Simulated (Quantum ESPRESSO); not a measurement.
Run report: AlCo, relaxation of cell and atoms (part 1 of 2)

The run: relaxation of cell and atoms of AlCo (Pm-3m, 2 atoms in the cell). Method and program: Kohn-Sham DFT of a periodic cell, PBEsol, GBRV 1.5 PBEsol, spin-polarised (Quantum ESPRESSO 7.5).

The structure derives from a Materials Project entry.

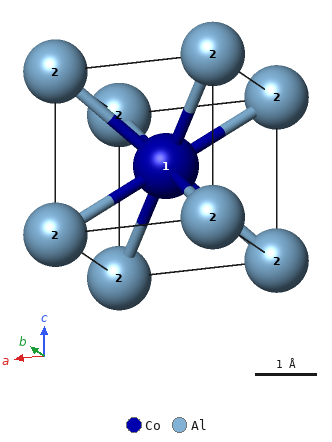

**Figure 1.** The input geometry (ball-and-stick view of the cell of the calculation, seen at an oblique angle; atoms are numbered from 1 in the order of the input). An atom can appear more than once, as a periodic image.

## Input file
```
&CONTROL
  calculation = 'vc-relax'
  prefix = 'pwscf'
  outdir = './tmp'
  pseudo_dir = './pseudo'
  tprnfor = .true.
  tstress = .true.
  disk_io = 'low'
  nstep = 40
  forc_conv_thr = 0.0004
  etot_conv_thr = 1d-05
/
&SYSTEM
  ibrav = 0
  nat = 2
  ntyp = 2
  ecutwfc = 56
  ecutrho = 448
  nbnd = 19
  occupations = 'smearing'
  smearing = 'fd'
  degauss = 0.00367493
  nspin = 2
  starting_magnetization(1) = 0.1176
  starting_magnetization(2) = 0
/
&ELECTRONS
  conv_thr = 4d-10
  electron_maxstep = 120
  mixing_beta = 0.3
/
&IONS
  ion_dynamics = 'bfgs'
/
&CELL
  cell_dynamics = 'bfgs'
  press = 0
  press_conv_thr = 0.3
/
ATOMIC_SPECIES
Co    58.9332 co_pbesol_v1.2.uspp.F.UPF
Al    26.9815 al_pbesol_v1.uspp.F.UPF
CELL_PARAMETERS angstrom
   2.8194032100    0.0000000000    0.0000000000
   0.0000000000    2.8194032100    0.0000000000
   0.0000000000    0.0000000000    2.8194032100
ATOMIC_POSITIONS angstrom
Co     1.4097016050    1.4097016050    1.4097016050
Al     0.0000000000    0.0000000000    0.0000000000
K_POINTS automatic
9 9 9 0 0 0
```

Hardware: 2 threads of Intel Xeon (Granite Rapids), 128 GiB of memory available, shared host.

Launch command:
```bash
OMP_NUM_THREADS=1 mpirun -n 2 pw.x -nk 2 -in pw.in > pw.out
```

## Output
```
This program is part of the open-source Quantum ESPRESSO suite
     for quantum simulation of materials; please cite
         "P. Giannozzi et al., J. Phys.:Condens. Matter 21 395502 (2009);
         "P. Giannozzi et al., J. Phys.:Condens. Matter 29 465901 (2017);
         "P. Giannozzi et al., J. Chem. Phys. 152 154105 (2020);
          URL
     in publications or presentations arising from this work. More details at

     Message from routine setup:
     using ibrav=0 with symmetry is DISCOURAGED, use correct ibrav instead

     K-points division:     npool     =       2
     Subspace diagonalization in iterative solution of the eigenvalue problem:
     a serial algorithm will be used

     G-vector sticks info
     --------------------
     sticks:   dense  smooth     PW     G-vecs:    dense   smooth      PW
     Sum        1005     505    161                24207     8601    1503

     Using Slab Decomposition

     bravais-lattice index     =            0
     lattice parameter (alat)  =       5.3279  a.u.
     unit-cell volume          =     151.2405 (a.u.)^3
     number of atoms/cell      =            2
     number of atomic types    =            2
     number of electrons       =        20.00
     number of Kohn-Sham states=           19
     kinetic-energy cutoff     =      56.0000  Ry
     charge density cutoff     =     448.0000  Ry
     scf convergence threshold =      4.0E-10
     mixing beta               =       0.3000
     number of iterations used =            8  plain     mixing
     energy convergence thresh.=      1.0E-05
     force convergence thresh. =      4.0E-04
     press convergence thresh. =      3.0E-01
     Exchange-correlation= SLA  PW   PSX  PSC
                           (   1   4  10   8   0   0   0)
     nstep                     =           40

     celldm(1)=   5.327900  celldm(2)=   0.000000  celldm(3)=   0.000000
     celldm(4)=   0.000000  celldm(5)=   0.000000  celldm(6)=   0.000000

     crystal axes: (cart. coord. in units of alat)
               a(1) = (   1.000000   0.000000   0.000000 )
               a(2) = (   0.000000   1.000000   0.000000 )
               a(3) = (   0.000000   0.000000   1.000000 )

     reciprocal axes: (cart. coord. in units 2 pi/alat)
               b(1) = (  1.000000  0.000000  0.000000 )
               b(2) = (  0.000000  1.000000  0.000000 )
               b(3) = (  0.000000  0.000000  1.000000 )

     PseudoPot. # 1 for Co read from file:
     co_pbesol_v1.2.uspp.F.UPF
     Pseudo is Ultrasoft + core correction, Zval = 17.0
     Generated by new atomic code, or converted to UPF format
     Using radial grid of  863 points,  6 beta functions with:
                l(1) =   0
                l(2) =   0
                l(3) =   1
                l(4) =   1
                l(5) =   2
                l(6) =   2
     Q(r) pseudized with  8 coefficients,  rinner =    1.200   1.200   1.200
                                                       1.200   1.200

     PseudoPot. # 2 for Al read from file:
     al_pbesol_v1.uspp.F.UPF
     Pseudo is Ultrasoft + core correction, Zval =  3.0
     Generated by new atomic code, or converted to UPF format
     Using radial grid of  893 points,  3 beta functions with:
                l(1) =   0
                l(2) =   1
                l(3) =   2
     Q(r) pseudized with  8 coefficients,  rinner =    0.900   0.900   0.900
                                                       0.900   0.900

     atomic species   valence    mass     pseudopotential
     Co               17.00    58.93320     Co( 1.00)
     Al                3.00    26.98150     Al( 1.00)

     Starting magnetic structure
     atomic species   magnetization
     Co              0.118
     Al              0.000

     48 Sym. Ops., with inversion, found

   Cartesian axes

     site n.     atom                  positions (alat units)
         1        Co     tau(   1) = (   0.5000000   0.5000000   0.5000000  )
         2        Al     tau(   2) = (   0.0000000   0.0000000   0.0000000  )

     number of k points=    35  Fermi-Dirac smearing, width (Ry)=  0.0037
                       cart. coord. in units 2pi/alat
        k(    1) = (   0.0000000   0.0000000   0.0000000), wk =   0.0013717
        k(    2) = (   0.0000000   0.0000000   0.1111111), wk =   0.0082305
        k(    3) = (   0.0000000   0.0000000   0.2222222), wk =   0.0082305
        k(    4) = (   0.0000000   0.0000000   0.3333333), wk =   0.0082305
        k(    5) = (   0.0000000   0.0000000   0.4444444), wk =   0.0082305
        k(    6) = (   0.0000000   0.1111111   0.1111111), wk =   0.0164609
        k(    7) = (   0.0000000   0.1111111   0.2222222), wk =   0.0329218
        k(    8) = (   0.0000000   0.1111111   0.3333333), wk =   0.0329218
        k(    9) = (   0.0000000   0.1111111   0.4444444), wk =   0.0329218
        k(   10) = (   0.0000000   0.2222222   0.2222222), wk =   0.0164609
        k(   11) = (   0.0000000   0.2222222   0.3333333), wk =   0.0329218
        k(   12) = (   0.0000000   0.2222222   0.4444444), wk =   0.0329218
        k(   13) = (   0.0000000   0.3333333   0.3333333), wk =   0.0164609
        k(   14) = (   0.0000000   0.3333333   0.4444444), wk =   0.0329218
        k(   15) = (   0.0000000   0.4444444   0.4444444), wk =   0.0164609
        k(   16) = (   0.1111111   0.1111111   0.1111111), wk =   0.0109739
        k(   17) = (   0.1111111   0.1111111   0.2222222), wk =   0.0329218
        k(   18) = (   0.1111111   0.1111111   0.3333333), wk =   0.0329218
        k(   19) = (   0.1111111   0.1111111   0.4444444), wk =   0.0329218
        k(   20) = (   0.1111111   0.2222222   0.2222222), wk =   0.0329218
        k(   21) = (   0.1111111   0.2222222   0.3333333), wk =   0.0658436
        k(   22) = (   0.1111111   0.2222222   0.4444444), wk =   0.0658436
        k(   23) = (   0.1111111   0.3333333   0.3333333), wk =   0.0329218
        k(   24) = (   0.1111111   0.3333333   0.4444444), wk =   0.0658436
        k(   25) = (   0.1111111   0.4444444   0.4444444), wk =   0.0329218
        k(   26) = (   0.2222222   0.2222222   0.2222222), wk =   0.0109739
        k(   27) = (   0.2222222   0.2222222   0.3333333), wk =   0.0329218
        k(   28) = (   0.2222222   0.2222222   0.4444444), wk =   0.0329218
        k(   29) = (   0.2222222   0.3333333   0.3333333), wk =   0.0329218
        k(   30) = (   0.2222222   0.3333333   0.4444444), wk =   0.0658436
        k(   31) = (   0.2222222   0.4444444   0.4444444), wk =   0.0329218
        k(   32) = (   0.3333333   0.3333333   0.3333333), wk =   0.0109739
        k(   33) = (   0.3333333   0.3333333   0.4444444), wk =   0.0329218
        k(   34) = (   0.3333333   0.4444444   0.4444444), wk =   0.0329218
        k(   35) = (   0.4444444   0.4444444   0.4444444), wk =   0.0109739

     Dense  grid:    24207 G-vectors     FFT dimensions: (  36,  36,  36)

     Smooth grid:     8601 G-vectors     FFT dimensions: (  25,  25,  25)

     Check: negative core charge=   -0.000014
     Generating pointlists ...
     new r_m :   0.3572 (alat units)  1.9033 (a.u.) for type    1
     new r_m :   0.3572 (alat units)  1.9033 (a.u.) for type    2

     Initial potential from superposition of free atoms

     starting charge      18.9976, renormalised to      20.0000
     Starting wfcs are   17 randomized atomic wfcs +    2 random wfcs

     Self-consistent Calculation

     iteration #  1     ecut=    56.00 Ry     beta= 0.30
     Davidson diagonalization with overlap
     ethr =  1.00E-02,  avg # of iterations =  5.6

     total energy              =    -299.50998738 Ry
     estimated scf accuracy    <      16.58976243 Ry

     total magnetization       =     0.27 Bohr mag/cell
     absolute magnetization    =     0.59 Bohr mag/cell

     iteration #  2     ecut=    56.00 Ry     beta= 0.30
     Davidson diagonalization with overlap
     ethr =  1.00E-02,  avg # of iterations =  3.0

     total energy              =    -304.20602073 Ry
     estimated scf accuracy    <      11.41227092 Ry

     total magnetization       =     0.05 Bohr mag/cell
     absolute magnetization    =     0.11 Bohr mag/cell

     iteration #  3     ecut=    56.00 Ry     beta= 0.30
     Davidson diagonalization with overlap
     ethr =  1.00E-02,  avg # of iterations =  2.0

     total energy              =    -304.98362962 Ry
     estimated scf accuracy    <       0.44988789 Ry

     total magnetization       =     0.46 Bohr mag/cell
     absolute magnetization    =     0.66 Bohr mag/cell

     iteration #  4     ecut=    56.00 Ry     beta= 0.30
     Davidson diagonalization with overlap
     ethr =  2.25E-03,  avg # of iterations =  1.2

     total energy              =    -305.02101243 Ry
     estimated scf accuracy    <       0.03823725 Ry

     total magnetization       =     0.40 Bohr mag/cell
     absolute magnetization    =     0.67 Bohr mag/cell

     iteration #  5     ecut=    56.00 Ry     beta= 0.30
     Davidson diagonalization with overlap
     ethr =  1.91E-04,  avg # of iterations =  2.8

     total energy              =    -304.98898678 Ry
     estimated scf accuracy    <       0.20057979 Ry

     total magnetization       =     0.17 Bohr mag/cell
     absolute magnetization    =     0.35 Bohr mag/cell

     iteration #  6     ecut=    56.00 Ry     beta= 0.30
     Davidson diagonalization with overlap
     ethr =  1.91E-04,  avg # of iterations =  2.0

     total energy              =    -305.02888351 Ry
     estimated scf accuracy    <       0.04007074 Ry

     total magnetization       =     0.12 Bohr mag/cell
     absolute magnetization    =     0.35 Bohr mag/cell

     iteration #  7     ecut=    56.00 Ry     beta= 0.30
     Davidson diagonalization with overlap
     ethr =  1.91E-04,  avg # of iterations =  1.0

     total energy              =    -305.01570013 Ry
     estimated scf accuracy    <       0.03566099 Ry

     total magnetization       =     0.09 Bohr mag/cell
     absolute magnetization    =     0.27 Bohr mag/cell

     iteration #  8     ecut=    56.00 Ry     beta= 0.30
     Davidson diagonalization with overlap
     ethr =  1.78E-04,  avg # of iterations =  1.8

     total energy              =    -305.01775064 Ry
     estimated scf accuracy    <       0.03448783 Ry

     total magnetization       =     0.07 Bohr mag/cell
     absolute magnetization    =     0.18 Bohr mag/cell

     iteration #  9     ecut=    56.00 Ry     beta= 0.30
     Davidson diagonalization with overlap
     ethr =  1.72E-04,  avg # of iterations =  1.5

     total energy              =    -305.02593086 Ry
     estimated scf accuracy    <       0.01044966 Ry

     total magnetization       =     0.01 Bohr mag/cell
     absolute magnetization    =     0.02 Bohr mag/cell

     iteration # 10     ecut=    56.00 Ry     beta= 0.30
     Davidson diagonalization with overlap
     ethr =  5.22E-05,  avg # of iterations =  1.0

     total energy              =    -305.02604955 Ry
     estimated scf accuracy    <       0.00326652 Ry

     total magnetization       =     0.01 Bohr mag/cell
     absolute magnetization    =     0.03 Bohr mag/cell

[... 53 further cycles ...]
     iteration # 11     ecut=    56.00 Ry     beta= 0.30
     Davidson diagonalization with overlap
     ethr =  3.39E-07,  avg # of iterations =  1.0

     total energy              =    -305.02579142 Ry
     estimated scf accuracy    <       0.00037196 Ry

     total magnetization       =    -0.00 Bohr mag/cell
     absolute magnetization    =     0.00 Bohr mag/cell

     iteration # 12     ecut=    56.00 Ry     beta= 0.30
     Davidson diagonalization with overlap
     ethr =  3.39E-07,  avg # of iterations =  1.0

     total energy              =    -305.02580456 Ry
     estimated scf accuracy    <       0.00009938 Ry

     total magnetization       =    -0.00 Bohr mag/cell
     absolute magnetization    =     0.00 Bohr mag/cell

     iteration # 13     ecut=    56.00 Ry     beta= 0.30
     Davidson diagonalization with overlap
     ethr =  3.39E-07,  avg # of iterations =  1.0

     total energy              =    -305.02580277 Ry
     estimated scf accuracy    <       0.00010519 Ry

     total magnetization       =    -0.00 Bohr mag/cell
     absolute magnetization    =     0.00 Bohr mag/cell

     iteration # 14     ecut=    56.00 Ry     beta= 0.30
     Davidson diagonalization with overlap
     ethr =  3.39E-07,  avg # of iterations =  1.0

     total energy              =    -305.02579775 Ry
     estimated scf accuracy    <       0.00007028 Ry

     total magnetization       =    -0.00 Bohr mag/cell
     absolute magnetization    =     0.00 Bohr mag/cell

     iteration # 15     ecut=    56.00 Ry     beta= 0.30
     Davidson diagonalization with overlap
     ethr =  3.39E-07,  avg # of iterations =  1.0

     total energy              =    -305.02579948 Ry
     estimated scf accuracy    <       0.00000683 Ry

     total magnetization       =    -0.00 Bohr mag/cell
     absolute magnetization    =     0.00 Bohr mag/cell

     iteration # 16     ecut=    56.00 Ry     beta= 0.30
     Davidson diagonalization with overlap
     ethr =  3.42E-08,  avg # of iterations =  1.0

     total energy              =    -305.02579995 Ry
     estimated scf accuracy    <       0.00000022 Ry

     total magnetization       =    -0.00 Bohr mag/cell
     absolute magnetization    =     0.00 Bohr mag/cell

     iteration # 17     ecut=    56.00 Ry     beta= 0.30
     Davidson diagonalization with overlap
     ethr =  1.11E-09,  avg # of iterations =  1.1

     total energy              =    -305.02579998 Ry
     estimated scf accuracy    <          2.7E-09 Ry

     total magnetization       =    -0.00 Bohr mag/cell
     absolute magnetization    =     0.00 Bohr mag/cell

     iteration # 18     ecut=    56.00 Ry     beta= 0.30
     Davidson diagonalization with overlap
     ethr =  1.35E-11,  avg # of iterations =  2.0

     total energy              =    -305.02579998 Ry
     estimated scf accuracy    <          6.0E-09 Ry

     total magnetization       =    -0.00 Bohr mag/cell
     absolute magnetization    =     0.00 Bohr mag/cell

     iteration # 19     ecut=    56.00 Ry     beta= 0.30
     Davidson diagonalization with overlap
     ethr =  1.35E-11,  avg # of iterations =  1.0

     total energy              =    -305.02579998 Ry
     estimated scf accuracy    <          3.0E-10 Ry

     total magnetization       =    -0.00 Bohr mag/cell
     absolute magnetization    =     0.00 Bohr mag/cell

     iteration # 20     ecut=    56.00 Ry     beta= 0.30
     Davidson diagonalization with overlap
     ethr =  1.52E-12,  avg # of iterations =  1.7

     Magnetic moment per site  (integrated on atomic sphere of radius R)
     atom   1 (R=0.357)  charge= 15.6619  magn= -0.0000
     atom   2 (R=0.357)  charge=  1.2394  magn=  0.0000

     End of self-consistent calculation

 ------ SPIN UP ------------

          k = 0.0000 0.0000 0.0000 (  1045 PWs)   bands (ev):

   -79.7646 -43.2005 -43.2005 -43.2005   3.3919  11.6267  11.6267  13.8749
    13.8749  13.8749  20.7794  20.7794  20.7794  23.6516  23.6516  30.0970
    36.6137  36.6137  36.6137

          k = 0.0000 0.0000 0.1110 (  1061 PWs)   bands (ev):

   -79.7642 -43.2063 -43.2000 -43.2000   3.6312  11.5963  11.6927  13.7455
    13.7455  13.8883  19.0136  21.1118  21.1118  23.6105  25.2309  30.8614
    34.5287  34.5287  36.5990

          k = 0.0000 0.0000 0.2221 (  1085 PWs)   bands (ev):

   -79.7631 -43.2208 -43.1988 -43.1988   4.3385  11.3292  11.8656  13.4477
    13.4477  13.9225  16.7563  22.0224  22.0224  23.4942  26.9618  31.8131
    31.8131  33.2237  34.0007

          k = 0.0000 0.0000 0.3331 (  1081 PWs)   bands (ev):

   -79.7619 -43.2373 -43.1974 -43.1974   5.4807  10.3698  12.0736  13.1488
    13.1488  13.9617  15.3989  23.3365  23.3515  23.3515  28.2479  29.3285
    29.3285  32.3406  33.6620

          k = 0.0000 0.0000 0.4441 (  1084 PWs)   bands (ev):

   -79.7611 -43.2481 -43.1965 -43.1965   6.9918   8.7352  12.2169  12.9709
    12.9709  13.9874  14.9757  23.2161  24.9320  24.9320  27.1913  27.1913
    29.4425  31.5037  31.8044

          k = 0.0000 0.1110 0.1110 (  1069 PWs)   bands (ev):

   -79.7638 -43.2059 -43.2056 -43.1996   3.8685  11.6373  11.7021  13.5974
    13.7307  13.7928  18.9787  19.6320  21.4379  24.3932  26.1929  31.4771
    32.4562  34.5400  34.7360

          k = 0.0000 0.1110 0.2221 (  1074 PWs)   bands (ev):

   -79.7627 -43.2203 -43.2045 -43.1983   4.5695  11.4224  11.8612  13.2808
    13.4633  13.8084  16.9396  20.1181  22.3348  24.5376  28.0612  29.9036
    31.9555  33.5185  34.8949

          k = 0.0000 0.1110 0.3331 (  1074 PWs)   bands (ev):

   -79.7615 -43.2368 -43.2031 -43.1970   5.6996  10.4972  12.0890  13.0290
    13.1713  13.8509  15.4949  21.1186  23.6506  24.4064  27.8541  29.4895
    29.5357  32.8260  35.2182

          k = 0.0000 0.1110 0.4441 (  1083 PWs)   bands (ev):

   -79.7607 -43.2475 -43.2021 -43.1961   7.1886   8.9074  12.2665  12.8815
    12.9963  13.8795  14.9800  22.1569  23.9430  25.2475  26.7361  27.3385
    30.7418  31.6707  33.7827

          k = 0.0000 0.2221 0.2221 (  1077 PWs)   bands (ev):

   -79.7617 -43.2192 -43.2186 -43.1971   5.2497  11.6489  11.6873  12.9717
    13.4596  13.5848  16.8997  18.4412  23.1964  24.6762  27.7655  30.4129
    32.1323  32.6102  34.4297

          k = 0.0000 0.2221 0.3331 (  1080 PWs)   bands (ev):

   -79.7605 -43.2353 -43.2174 -43.1958   6.3380  10.8263  12.0090  12.8210
    13.2275  13.5898  15.6565  18.9675  23.4907  24.4636  27.0584  29.9544
    31.8668  33.0385  33.1487

          k = 0.0000 0.2221 0.4441 (  1085 PWs)   bands (ev):
```

The PBEsol cell relaxation behind this (2 atoms in its input) needed 37 s (wall time) on 2 MPI ranks of Intel Xeon 6975P-C (Granite Rapids). The machine was shared with other jobs, which can slow a run.
